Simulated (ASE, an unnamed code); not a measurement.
# Structural relaxation of CsAsH2O4 (Fdd2) (128 atoms)

How does CsAsH2O4 (Fdd2) (128 atoms) relax, and what do bonds, charges and levels look like afterwards?

Method: Kohn-Sham DFT, PBE+D4, PAW (set soft_2), plane waves, in the unnamed code.

### 1. The structure

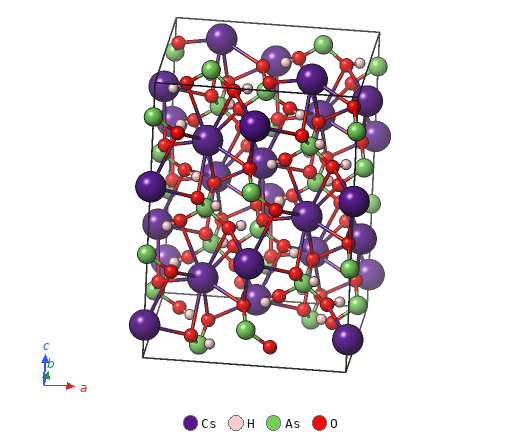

The starting structure, seen slightly off an axis (caesium purple, hydrogen pink, arsenic green, oxygen red). Bonds to atoms that aren't drawn are left out. Some periodic images of atoms are drawn too.

The cell holds 128 atoms: 16 Cs, 32 H, 16 As and 64 O. Cell: a = 11.103 Å, b = 11.516 Å, c = 15.740 Å, α = 90.0°, β = 90.0°, γ = 90.0°. It derives from CsAsH2O4 (Fdd2), repeated 1×1×2. CsAsH2O4, space group Fdd2, structure from the Crystallography Open Database, 1 x 1 x 2 conventional cells; every coordinate displaced by a Gaussian of 0.02 Å; bonds to H set to neutron lengths (C-H 1.089, N-H 1.015, O-H 0.983, B-H 1.19 Å) where the listed ones are shorter.

What the set-up can't give: Sampling is at Γ alone, for a cell whose shortest periodic width is 11 Å. The levels lack spin–orbit coupling, which is large for the heavy elements here.

### 2. Single point at the start

A single point comes first, to see the forces before anything moves.

Input file input.yaml:

```yaml
crystal:
  lattice:
    - [11.103, 0.0, 0.0]
    - [0.0, 11.516, 0.0]
    - [0.0, 0.0, 15.74]
  atoms:
    - { symbol: Cs, position: [0.7518, 0.24929, 0.49442] }
    - { symbol: Cs, position: [0.25142, 0.7466, 0.49392] }
    - { symbol: Cs, position: [0.00227, 0.00065, 0.1188] }
    - { symbol: Cs, position: [0.499, 0.50261, 0.11842] }
    - { symbol: Cs, position: [0.74687, 0.75115, 0.24598] }
    - { symbol: Cs, position: [0.25434, 0.24951, 0.24464] }
    - { symbol: Cs, position: [0.00047, 0.50095, 0.36666] }
    - { symbol: Cs, position: [0.49959, 0.99934, 0.36838] }
    - { symbol: H, position: [0.92832, 0.2917, 0.18296] }
    - { symbol: H, position: [0.06877, 0.71023, 0.18264] }
    - { symbol: H, position: [0.18212, 0.96102, 0.30781] }
    - { symbol: H, position: [0.32025, 0.53878, 0.30753] }
    - { symbol: H, position: [0.92875, 0.79181, 0.43402] }
    - { symbol: H, position: [0.07065, 0.20832, 0.43317] }
    - { symbol: H, position: [0.18027, 0.45976, 0.05787] }
    - { symbol: H, position: [0.32056, 0.04111, 0.05784] }
    - { symbol: H, position: [0.42758, 0.28982, 0.43449] }
    - { symbol: H, position: [0.57028, 0.71071, 0.43277] }
    - { symbol: H, position: [0.68166, 0.95799, 0.0572] }
    - { symbol: H, position: [0.81991, 0.53409, 0.05713] }
    - { symbol: H, position: [0.42742, 0.78935, 0.18386] }
    - { symbol: H, position: [0.57009, 0.21065, 0.18203] }
    - { symbol: H, position: [0.67927, 0.45666, 0.30962] }
    - { symbol: H, position: [0.81996, 0.04314, 0.31012] }
    - { symbol: As, position: [0.24971, 0.24947, 0.00077] }
    - { symbol: As, position: [0.74982, 0.7503, 0.00017] }
    - { symbol: As, position: [0.50013, 0.99971, 0.12704] }
    - { symbol: As, position: [0.99855, 0.50068, 0.12531] }
    - { symbol: As, position: [0.2477, 0.75127, 0.24975] }
    - { symbol: As, position: [0.75068, 0.24841, 0.25137] }
    - { symbol: As, position: [0.49871, 0.50044, 0.37597] }
    - { symbol: As, position: [0.99685, 0.9997, 0.37596] }
    [... 90 atom lines left out ...]
    - { symbol: O, position: [0.6176, 0.02664, 0.56286] }
    - { symbol: O, position: [0.88279, 0.47076, 0.56392] }
    - { symbol: O, position: [0.37229, 0.72228, 0.68904] }
    - { symbol: O, position: [0.63094, 0.27066, 0.68956] }
    - { symbol: O, position: [0.61901, 0.52636, 0.81454] }
    - { symbol: O, position: [0.87804, 0.972, 0.81432] }
kpoints:
  mp_grid: { grid: [1, 1, 1] }
hamiltonian:
  xc: pbe
  dispersion: d4
scf:
  occupations: { method: fermi_dirac, width: 0.05 }
output:
  forces: true
  stress: true
  populations: intrinsic
  dos:
    method: { smearing: { sigma: 0.15 } }
    de: 0.1
    projected: { site_lists: { As: [As], Cs: [Cs], H: [H], O: [O] } }
  eigenvalues: true
```

On the command line:

```bash
$ dft run input.yaml --threads 4 --pin off --max-ram 8192MiB --backend cpu --events-out ev --progress --plain --runs-dir out
```

Numbers of over 12 decimals in the logs are rounded to 6 here.

Log:

```text
Engine: dft, aarch64-unknown-linux-gnu
Pseudopotentials: kind: paw
Pseudopotential: Cs, paw, valence charge 9, recommended cutoff 420 eV (normal), Cs.paw
Pseudopotential: H, paw, valence charge 1, recommended cutoff 420 eV (normal), H.paw
Pseudopotential: As, paw, valence charge 15, recommended cutoff 420 eV (normal), As.paw
Pseudopotential: O, paw, valence charge 6, recommended cutoff 420 eV (normal), O.paw
[... 5 lines on functional and potentials left out ...]
Crystal: 128 atoms, lattice volume = 2012.550 Å³
Basis set: ecut = 420 eV, 39415 PW (Γ), exchange–correlation on 150×160×216 points (8 copies of the dense FFT grid, shifted against one another)
Bands: 528, of which v1, the nominal top of the filled ones, is band 400 counted from 1 (399 counted from 0)
Symmetry: 1 space group operations
Space group: P1 (ITA 1), of the structure as read, at distance tolerance 1.3e-4 Å
k-points: 1
[... 9 lines on functional and potentials left out ...]
Initial density: superposition of atomic densities (neutral atoms: chi_scale 0, normalization atom), corrected by the library's trained network
Initial wavefunctions: pseudopotential atomic-orbital guess
Functional: x = pbe(κ = 0.804, μ = 0.219515), c = pbe(β = 0.066725)
SCF iter   1: F=—  HF=-205280.426869 eV  |F-HF|=—  |Δ(HF+E_count)|=         —  Δρ=1.27e-3  dr2=1.25e-2  ethr=1.77e-3  ⟨swp⟩=5.0  Hψ=2215  notcnv=0  defer=111
preconditioner: auto → Resta (q_TF=auto, 2.339 Å⁻¹)  ε∞=2.9  [insulator: Δε(μ)=3.814 eV  Ē_g=15.173 eV  σ=0.050 eV  W_gap=1.00  n_scr=422 (ndim 8)  ℏωp=20.9 eV  f_vac=0.183  D(μ)=0.00/eV (n_scr^D=0)  ε∞_Penn≈2.9]
SCF iter   2: F=—  HF=-205280.429695 eV  |F-HF|=—  |Δ(HF+E_count)|=   2.83e-3  Δρ=6.62e-4  dr2=3.17e-3  ethr=1.56e-6  ⟨swp⟩=3.0  Hψ=1156  notcnv=0  defer=111
SCF iter   3: F=—  HF=-205280.437038 eV  |F-HF|=—  |Δ(HF+E_count)|=   7.34e-3  Δρ=2.73e-4  dr2=9.63e-4  ethr=3.97e-7  ⟨swp⟩=2.0  Hψ=724  notcnv=0  defer=111
SCF iter   4: F=—  HF=-205280.438249 eV  |F-HF|=—  |Δ(HF+E_count)|=   1.21e-3  Δρ=8.41e-5  dr2=1.29e-4  ethr=1.20e-7  ⟨swp⟩=2.0  Hψ=708  notcnv=0  defer=111
SCF iter   5: F=—  HF=-205280.438275 eV  |F-HF|=—  |Δ(HF+E_count)|=   2.58e-5  Δρ=3.36e-5  dr2=2.46e-5  ethr=1.62e-8  ⟨swp⟩=2.0  Hψ=661  notcnv=0  defer=111
SCF iter   6: F=—  HF=-205280.438490 eV  |F-HF|=—  |Δ(HF+E_count)|=   2.15e-4  Δρ=2.08e-5  dr2=8.01e-6  ethr=3.07e-9  ⟨swp⟩=2.0  Hψ=707  notcnv=0  defer=111
SCF iter   7: F=—  HF=-205280.438492 eV  |F-HF|=—  |Δ(HF+E_count)|=   1.68e-6  Δρ=6.51e-6  dr2=7.70e-7  ethr=1.00e-9  ⟨swp⟩=2.0  Hψ=718  notcnv=0  defer=111
SCF iter   8: F=—  HF=-205280.438492 eV  |F-HF|=—  |Δ(HF+E_count)|=   4.37e-7  Δρ=3.07e-6  dr2=1.63e-7  ethr=9.63e-11  ⟨swp⟩=3.0  Hψ=708  notcnv=0  defer=111
SCF iter   9: F=-205280.438493 eV  HF=-205280.438493 eV  |F-HF|=1.06e-8  |Δ(HF+E_count)|=   1.34e-7  Δρ=1.04e-6  dr2=2.14e-8  ethr=1.25e-11  ⟨swp⟩=14.0  Hψ=3123  notcnv=0
SCF 1 converged in 9 iterations: F = -205280.438493 eV  dr2 = 2.14e-8
  greatest PAW one-centre occupation: 1.000 electrons in one spin orbital (limit 2), on the As atom at site 89 (counted from 0), in its partial waves of l = 2
SCF converged after 9 iterations
Free energy (F): -205280.438493 eV
Harris-Foulkes:  -205280.438493 eV  (|F-HF|=1.06e-8)
Internal energy: -205280.438493 eV  (E = F + TS)
E sigma→0 (E₀):  -205280.438493 eV
Fermi energy:    4.820036 eV
--- Per-component energies (eV) ---
  E_band       = -8142.570096
  E_kinetic    = 15620.859623
  E_local      = -86443.529432  (includes V_loc(G=0)·N_el)
  E_nonlocal   = -7009.448650
  E_hartree    = 39240.668433
  E_xc         = -9054.891647
  E_vxc        = -9677.608445  (∫ρ·V_xc dr)
  E_paw        = -120686.171556  (= ΣΔE_a)
  E_vpaw       = 885.715850  (= ΣTr[D̂ρ^β])
  E_aug_tail   = 0.122673  (compensation charges beyond the density's cutoff)
  E_ewald      = -36934.084771
  E_disp       = -13.963165  (pairwise vdW)
  E_smearing   = -0.000000  (= −TS)
  E_closure    = -0.000000  (closes the sum)
  Σ components = -205280.438493   (vs F -205280.438493, Δ=0.00e0)
--- Forces (eV/Å), atoms counted from 1 ---
  atom   1  Cs    -0.07412068    -0.02925571    -0.11358516
  atom   2  Cs    -0.07677117     0.11310906    -0.13541075
  atom   3  Cs    -0.04636672     0.02607643    -0.15348607
  atom   4  Cs     0.04445580    -0.06765549    -0.07612375
  atom   5  Cs     0.03891287    -0.03754453    -0.21822883
  atom   6  Cs    -0.12027799     0.01867261    -0.16122767
  atom   7  Cs     0.01479870    -0.02780570    -0.05153695
  atom   8  Cs     0.00065667     0.00563821    -0.01891926
  atom   9  H      0.83850301     0.75963189     0.21382794
  atom  10  H     -0.48252883    -0.76505944     0.25587988
  atom  11  H     -0.00048617    -0.33040340     0.36623014
  atom  12  H     -0.24903340     0.38376043     0.30321367
  atom  13  H      0.30529994     0.28383396     0.38489756
  atom  14  H     -0.32961565    -0.15931907     0.24375937
[...]
atom 127  O      1.50791965     1.38650020    -1.82944342
  atom 128  O     -0.58621522    -1.02306884    -1.24551228
  max |Σ_I F_I| component: 6.42e-5 eV/Å
--- Stress (GPa, compression-positive) ---
        5.835472       0.504018       0.457794
        0.504018      -0.196752       0.268394
        0.457794       0.268394       2.102679
  P = ⅓ Tr σ = 2.5805 GPa (25.805 kbar)
--- Band table (eV) ---
  k-point 0: bands = ["-33.0211", "-33.0211", "-33.0113", "-32.9924", [... 512 levels ...], "12.2350", "12.2571", "12.2666", "12.3183", "12.3580", "12.3679", "12.3791", "12.3821", "12.3926", "12.4054", "12.4271", "12.4517"]
--- intrinsic populations: 128 sites ---
  site symbol       q [e]
     0     Cs      8.1307
     1     Cs      8.1298
     2     Cs      8.1299
[...]
127      O      6.8335
  spilling = -0.000000 (of n_electrons = 800.000000)
```

Elapsed: 85 s, on 4 threads of Arm Neoverse N1, shared host; peak memory 3 GiB; 5.5 min of CPU time.

Numbers from this run:

- free energy: -205280.4385 eV
- free energy per atom: -1603.7534 eV/atom
- SCF cycles: 9
- pressure: 2.58 GPa
- r.m.s. force component: 1.27 eV/Å
- longest force: 6.195 eV/Å
- Fermi energy: 4.82 eV
- gap (highest filled to lowest empty level): 3.776 eV

The r.m.s. force component of 1.3 eV/Å and the pressure of 2.6 GPa set the starting point.

Length of the force by element:

| element | coordination | atoms | mean length of the force (eV/Å) | spread | least | most |
| --- | --- | --- | --- | --- | --- | --- |
| As | all | 16 | 4.52 | 0.758 | 3.21 | 6.20 |
| Cs | all | 16 | 0.143 | 0.0565 | 0.0198 | 0.225 |
| H | all | 32 | 1.01 | 0.581 | 0.311 | 2.64 |
| O | all | 64 | 1.70 | 0.915 | 0.339 | 4.15 |

### 3. Relaxation

The atoms are relaxed in the fixed cell, aiming at the force tolerance of the input.

input.yaml, the sections that differ from step 2:

```yaml
output:
  forces: true
relax:
  f_tol: 0.05
  max_steps: 200
# crystal, kpoints, hamiltonian, scf: as in step 2
```

Log:

```text
[...]
Crystal: 128 atoms, lattice volume = 2012.550 Å³
Basis set: ecut = 420 eV, 39415 PW (Γ), exchange–correlation on 150×160×216 points (8 copies of the dense FFT grid, shifted against one another)
Bands: 528, of which v1, the nominal top of the filled ones, is band 400 counted from 1 (399 counted from 0)
Symmetry: 1 space group operations
[...]
k-points: 1
[...]
SCF iter   1: F=—  HF=-205280.426868 eV  |F-HF|=—  |Δ(HF+E_count)|=         —  Δρ=1.27e-3  dr2=1.25e-2  ethr=1.77e-3  ⟨swp⟩=5.0  Hψ=2215  notcnv=0  defer=111
[...]
SCF iter   6: F=-205280.438489 eV  HF=-205280.438490 eV  |F-HF|=1.67e-6  |Δ(HF+E_count)|=   1.41e-5  Δρ=2.06e-5  dr2=7.84e-6  ethr=3.08e-9  ⟨swp⟩=2.0  Hψ=1567  notcnv=0
SCF 1 converged in 6 iterations: F = -205280.438489 eV  dr2 = 7.84e-6
[...]
relax step   1: F+E_penalty+E_count = -205280.43848865 eV  Δ(F+E_penalty+E_count) = +0.000e0 eV  max|allowed force component| = 5.304e0 eV/Å  Δτ_max = 0.0000 Å  (6 SCF iters, dr2 threshold 6.25e-5 eV, accepted)
[...]
relax step   2: F+E_penalty+E_count = -205283.97461156 eV  Δ(F+E_penalty+E_count) = -3.536e0 eV  max|allowed force component| = 2.539e0 eV/Å  Δτ_max = 0.1999 Å  (7 SCF iters, dr2 threshold 1.00e-4 eV, accepted)
[...]
relax step   3: F+E_penalty+E_count = -205285.45832104 eV  Δ(F+E_penalty+E_count) = -1.484e0 eV  max|allowed force component| = 2.468e-1 eV/Å  Δτ_max = 0.2000 Å  (8 SCF iters, dr2 threshold 1.00e-4 eV, accepted)
relax step   4: F+E_penalty+E_count = -205285.71184857 eV  Δ(F+E_penalty+E_count) = -2.535e-1 eV  max|allowed force component| = 5.923e-2 eV/Å  Δτ_max = 0.1243 Å  (9 SCF iters, dr2 threshold 3.81e-6 eV, accepted)
[...]
relax step   5: F+E_penalty+E_count = -205285.72656290 eV  Δ(F+E_penalty+E_count) = -1.471e-2 eV  max|allowed force component| = 7.077e-3 eV/Å  Δτ_max = 0.0507 Å  (9 SCF iters, accepted)
SCF converged after 9 iterations
Free energy (F): -205285.726563 eV
[...]
Internal energy: -205285.726563 eV  (E = F + TS)
E sigma→0 (E₀):  -205285.726563 eV
Fermi energy:    4.500328 eV
[...]
--- Forces (eV/Å), atoms counted from 1 ---
  atom   1  Cs     0.00160178     0.00409363    -0.00249734
  atom   2  Cs     0.00002897     0.00044031    -0.00056462
  atom   3  Cs     0.00067817    -0.00065110    -0.00290843
  atom   4  Cs    -0.00164367    -0.00092174    -0.00185913
  atom   5  Cs     0.00016815    -0.00068796    -0.00131943
  atom   6  Cs     0.00002940     0.00005281    -0.00254832
  atom   7  Cs    -0.00150962     0.00025705    -0.00188179
  atom   8  Cs    -0.00119878    -0.00091965    -0.00316010
  atom   9  H     -0.00117534     0.00040130     0.00073203
  atom  10  H     -0.00236156    -0.00009568     0.00330605
  atom  11  H     -0.00223475     0.00128465     0.00185220
  atom  12  H      0.00063850     0.00220716     0.00369216
  atom  13  H     -0.00166011     0.00087834     0.00385519
  atom  14  H      0.00052584     0.00061860     0.00173002
[...]
atom 127  O      0.00127452    -0.00357321    -0.00092253
  atom 128  O      0.00087415    -0.00012364    -0.00464584
  max |Σ_I F_I| component: 7.35e-5 eV/Å
--- Relaxed structure (5 steps of the walk, 5 accepted, 0 SCFs on fresh bases) ---
  F+E_penalty+E_count = -205285.72656290 eV   max|allowed force component| = 7.077e-3 eV/Å
  atoms:
    - { symbol: Cs, position: [0.750204, 0.247735, 0.495803] }
    - { symbol: Cs, position: [0.250250, 0.748228, 0.495449] }
    - { symbol: Cs, position: [0.00124646, -0.000318539, 0.120426] }
    - { symbol: Cs, position: [0.501980, 0.499921, 0.120670] }
[...]
- { symbol: O, position: [0.876819, 0.972415, 0.811557] }
```

It took 4.1 min on 4 threads; peak memory 2.9 GiB.

Relaxation path:

```
step  energy less that of the first step (eV)  largest force component (eV/Å)
   1                                   0.0000                          5.3037
   2                                  -3.5361                          2.5386
   3                                  -5.0198                          0.2468
   4                                  -5.2734                          0.0592
   5                                  -5.2881                          0.0071
```

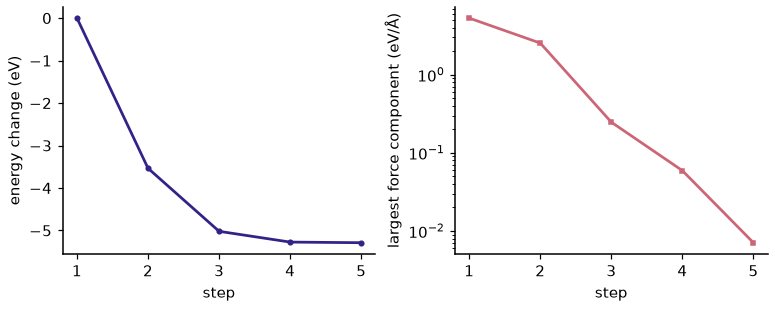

Energy and largest force along the relaxation.

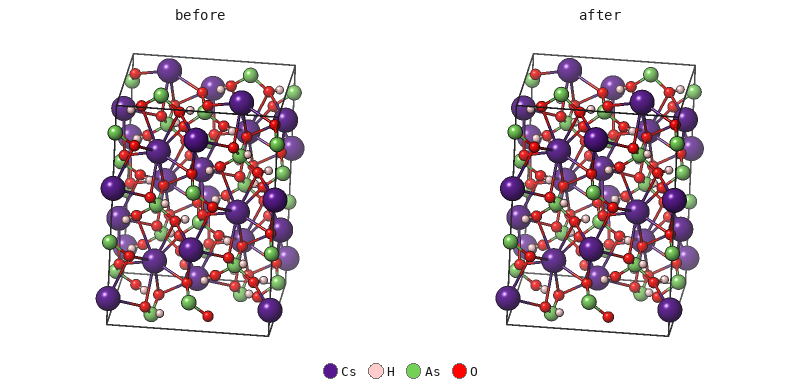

Before and after, at one scale. Bonds to atoms that aren't drawn are left out.

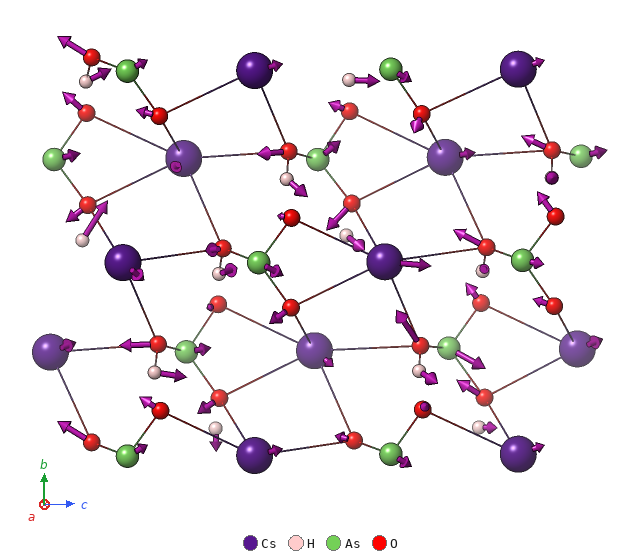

Displacements in the relaxation, exaggerated; the longest in the cell stands for 0.11 Å. Drawn is a slice 4 Å thick, seen along the normal of the bc plane. Bonds to atoms that aren't drawn are left out.

The atoms that moved most (Å):

```
atom      dx      dy      dz  length
O126  -0.047   0.085  -0.058   0.113
 H20  -0.011   0.093   0.057   0.110
O115  -0.002  -0.008  -0.105   0.105
As94  -0.039  -0.039   0.073   0.092
 H21   0.078   0.025   0.036   0.090
 H80  -0.073  -0.033   0.041   0.089
 O59   0.022   0.044  -0.072   0.088
As29   0.053  -0.028   0.062   0.086
```

The relaxation changed the energy by -41.3 meV/atom, and atoms moved by 0.061 Å r.m.s., 0.11 Å at most.

### 4. Local order after relaxation

Density 3.62 g/cm³, 15.72 Å³ an atom.

g(r), total and by pair (bins of 0.2 Å):

| r (Å) | total | O-O | O-H | O-As | O-Cs | H-H | H-As |
| --- | --- | --- | --- | --- | --- | --- | --- |
| 1.00 | 2.98 | 0.00 | 11.90 | 0.00 | 0.00 | 0.00 | 0.00 |
| 1.20 | 0.00 | 0.00 | 0.00 | 0.00 | 0.00 | 0.00 | 0.00 |
| 1.40 | 1.44 | 0.00 | 5.75 | 0.00 | 0.00 | 0.00 | 0.00 |
| 1.60 | 1.11 | 0.00 | 0.00 | 8.90 | 0.00 | 0.00 | 0.00 |
| 1.80 | 0.99 | 0.00 | 0.00 | 7.95 | 0.00 | 0.00 | 0.00 |
| 2.00 | 0.00 | 0.00 | 0.00 | 0.00 | 0.00 | 0.00 | 0.00 |
| 2.20 | 0.00 | 0.00 | 0.00 | 0.00 | 0.00 | 0.00 | 0.00 |
| 2.40 | 0.58 | 0.00 | 0.00 | 0.00 | 0.00 | 0.00 | 9.25 |
| 2.60 | 0.93 | 1.96 | 0.00 | 0.00 | 0.00 | 0.00 | 7.00 |
| 2.80 | 1.61 | 4.79 | 1.64 | 0.00 | 0.00 | 0.00 | 0.00 |
| 3.00 | 0.98 | 0.00 | 1.46 | 0.00 | 4.88 | 0.00 | 0.00 |
| 3.20 | 0.51 | 0.00 | 0.00 | 0.00 | 4.11 | 0.00 | 0.00 |
| 3.40 | 0.92 | 2.05 | 1.10 | 0.00 | 1.06 | 0.00 | 0.00 |
| 3.60 | 1.48 | 0.06 | 0.98 | 3.83 | 0.00 | 0.35 | 0.00 |
| 3.80 | 0.74 | 0.00 | 0.85 | 0.00 | 0.00 | 3.37 | 0.00 |
| 4.00 | 1.00 | 1.27 | 0.79 | 1.52 | 0.00 | 3.15 | 0.00 |
| 4.20 | 1.25 | 1.61 | 2.13 | 1.40 | 0.17 | 1.86 | 0.00 |
| 4.40 | 1.60 | 0.51 | 2.50 | 0.00 | 1.83 | 2.25 | 0.00 |
| 4.60 | 1.31 | 1.30 | 0.65 | 0.00 | 2.98 | 0.00 | 4.78 |
| 4.80 | 0.46 | 1.31 | 0.54 | 0.00 | 0.00 | 0.00 | 0.00 |
| 5.00 | 1.11 | 1.31 | 1.01 | 2.54 | 0.97 | 1.48 | 0.00 |
| 5.20 | 0.45 | 0.46 | 0.00 | 0.45 | 0.94 | 1.43 | 0.00 |
| 5.40 | 1.00 | 0.85 | 1.05 | 0.88 | 2.04 | 0.31 | 0.00 |
| 5.60 | 0.71 | 0.00 | 0.27 | 0.79 | 2.10 | 1.33 | 0.00 |
| 5.80 | 0.93 | 1.86 | 0.32 | 0.75 | 0.75 | 0.00 | 0.09 |
| 6.00 | 0.78 | 0.00 | 1.03 | 1.38 | 1.35 | 0.00 | 2.80 |
| 6.20 | 1.07 | 0.65 | 1.94 | 1.19 | 0.93 | 0.00 | 2.60 |
| 6.40 | 0.89 | 0.95 | 1.68 | 0.23 | 0.39 | 0.00 | 2.46 |

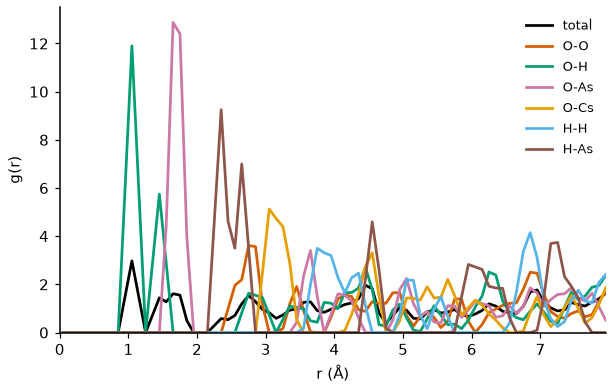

Pair distribution functions, lightly smoothed.

(Part 1 of 2 ends here.)

[Logs are printed without paths, hosts, clocks, repeated set-up lines and the standing remarks that a program may print on its own settings, such as how far it seeks lower states.]

[Hosts, paths, dates, database ids (printed as entryN), source tags and the programs' standing remarks are cut or masked in the printed files.]
